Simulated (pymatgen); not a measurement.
# Two forms of ScCuO₂ told apart by their powder lines

ScCuO₂ is shown here in two structures: trigonal R3̄m with a = 3.216 Å and c = 17.089 Å, and hexagonal P6₃/mmc with a = 3.215 Å and c = 11.386 Å. Both X-ray powder patterns were calculated from the crystal structure from 5° to 80° for Cu Kα radiation (1.5418 Å) (kinematic theory, neutral, spherical atoms, the atoms at rest). Lines under 2 % of the strongest are left out.

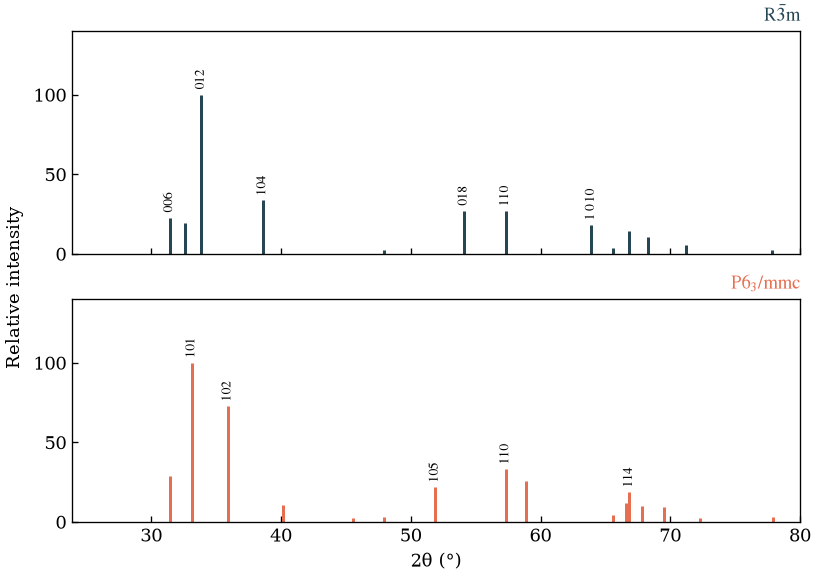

A line at 33.86° (100 %) points to R3̄m: P6₃/mmc has none within 0.6° of it. A line at 35.91° (73 %) points to P6₃/mmc: R3̄m has none within 0.6° of it. Both take about 12.8 Å³ an atom, so the density would hardly tell them apart. The simulation doesn't tell which of the two is stable.

What the underlying runs cost (pymatgen, X-ray powder pattern, ScCuO2): 2 runs, 1.2 to 1.3 s each, on 1 thread of Arm Neoverse V2, shared host.
